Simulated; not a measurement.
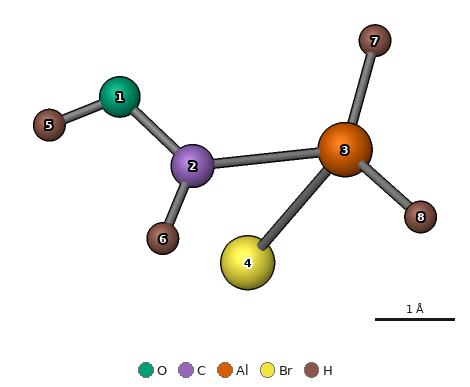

The input geometry (ball-and-stick view, seen at a tilt; atoms are numbered from 1 in the order of the input). Sticks mark near contacts.

**CH$_{4}$AlBrO (charge +1): single-point calculation**

- system: CH$_{4}$AlBrO, charge +1, multiplicity 2
- method: UKS wB97X/def2-TZVPD

The geometry comes from this level: PBE0-D4/def2-TZVP. Figures and captions count atoms from 1; the log counts them from 0 in places.

### Input file
```yaml
crystal:
  periodic: [false, false, false]
  atoms:
    - {symbol: O, position_ang: [0.204220, 1.617945, -0.579887]}
    - {symbol: C, position_ang: [-0.217352, 0.646801, 0.185464]}
    - {symbol: Al, position_ang: [0.664032, -1.155096, 0.313317]}
    - {symbol: Br, position_ang: [-1.296689, -1.132081, -1.134685]}
    - {symbol: H, position_ang: [-0.460819, 2.307430, -0.715188]}
    - {symbol: H, position_ang: [-1.158051, 0.860113, 0.703900]}
    - {symbol: H, position_ang: [2.008993, -1.304788, -0.505618]}
    - {symbol: H, position_ang: [0.347865, -1.897422, 1.676996]}
basis:
  gaussian: {orbitals: def2-TZVPD}
total_charge: 1
magnetization: {spin_polarized: true, initial_magnetization: 1}
hamiltonian: {xc: {name: wB97X}}
output: {forces: true}
```

Command:
```bash
dft run in.yaml --threads 4 --pin off --events-out ev --progress --plain --max-ram 10444MiB
```

### What the program printed
```
Functional definition: wB97X
  name "wB97X"
  cite "Chai & Head-Gordon, J. Chem. Phys. 128, 084106 (2008) doi:10.1063/1.2834918"
  cite "Becke, J. Chem. Phys. 107, 8554 (1997) doi:10.1063/1.475007"
  parameter omega = 0.3/bohr
  parameter cx = 0.157706
  parameter cx1 = 0.726479
  parameter cx2 = 1.04760
  parameter cx3 = -5.70635
  parameter cx4 = 13.2794
  parameter css1 = -4.33879
  parameter css2 = 18.2308
  parameter css3 = -31.7430
  parameter css4 = 17.2901
  parameter cos1 = 2.37031
  parameter cos2 = -11.3995
  parameter cos3 = 6.58405
  parameter cos4 = -3.78132
  # The coefficients of nought are those of the uniform gas.
  exchange = spin_sum(e_x_unif_sr(omega)*poly(b97_u_x, 1 - cx, cx1, cx2, cx3, cx4)) + cx*exact_x_sr(omega)
      + exact_x_lr(omega)
  correlation = spin_sum(e_c_pw_same_spin*poly(b97_u_same, 1, css1, css2, css3, css4))
      + integral(e_c_pw_opposite_spin*poly(b97_u_opposite, 1, cos1, cos2, cos3, cos4))
1284 factors; their error is unknown
394 factors; integrals over basis functions are off by at most 2.7e-5 eV
mean field evaluation 1: about -79775.2504 eV, gradient 4.5e1 eV
mean field evaluation 2: about -79759.1112 eV, gradient 7.0e1 eV
mean field evaluation 4: about -79782.9138 eV, gradient 4.7e0 eV
mean field evaluation 8: about -79783.1564 eV, gradient 5.8e-1 eV
mean field evaluation 16: about -79783.4247 eV, gradient 3.1e-1 eV
mean field evaluation 32: about -79783.4373 eV, gradient 2.0e-5 eV
mean field -79783.43732630 eV, -2931.9872425852 hartree, gradient 6.0e-6 eV, S^2 0.765006; 6 other end points of the search recorded, 0 dependent functions left out
the calculation of the forces begins
reference -79783.43728478 eV, -2931.9872410597 hartree; 33, 32 occupied and 180, 181 virtual orbitals, 1284 factors
Total energy: -79783.43728478 eV, -2931.9872410597 hartree
Atom 0 at     0.204220     1.617945    -0.579887 Å, force    -0.428971    -1.549276     0.557013 eV/Å
Atom 1 at    -0.217352     0.646801     0.185464 Å, force     0.161196     1.985241    -0.272731 eV/Å
Atom 2 at     0.664032    -1.155096     0.313317 Å, force     0.938186    -0.164407    -0.080513 eV/Å
Atom 3 at    -1.296689    -1.132081    -1.134685 Å, force    -0.169355    -0.643239    -0.444512 eV/Å
Atom 4 at    -0.460819     2.307430    -0.715188 Å, force     0.026542     0.467106     0.157277 eV/Å
Atom 5 at    -1.158051     0.860113     0.703900 Å, force     0.029203     0.010036     0.084029 eV/Å
Atom 6 at     2.008993    -1.304788    -0.505618 Å, force    -0.249768    -0.120634    -0.089247 eV/Å
Atom 7 at     0.347865    -1.897422     1.676996 Å, force    -0.307034     0.015173     0.088684 eV/Å
Dipole moment:    -0.070042     0.680068     0.418027 e Å
```

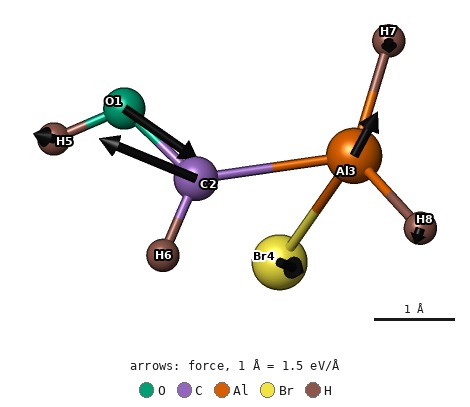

Forces on the atoms as black arrows (ball-and-stick view, seen on its broad side; atoms are numbered from 1 in the order of the input); the smallest are left out. The largest act on C2 (2.01 eV/Å); O1 (1.70 eV/Å); Al3 (0.96 eV/Å); Br4 (0.80 eV/Å). The geometry is not a stationary point of this energy.

### Results in brief

- outcome: converged
- total energy: −79783.4373 eV
- ⟨S²⟩: 0.765
- SCF solution under orbital rotations: stable
- largest force (length of the vector): 2.010 eV/Å
- hardware: 4 threads of Arm Neoverse V1, 23 GiB of memory available, shared host
- wall time: 57 s (CPU time 3.7 min)
- peak memory: 1.4 GiB
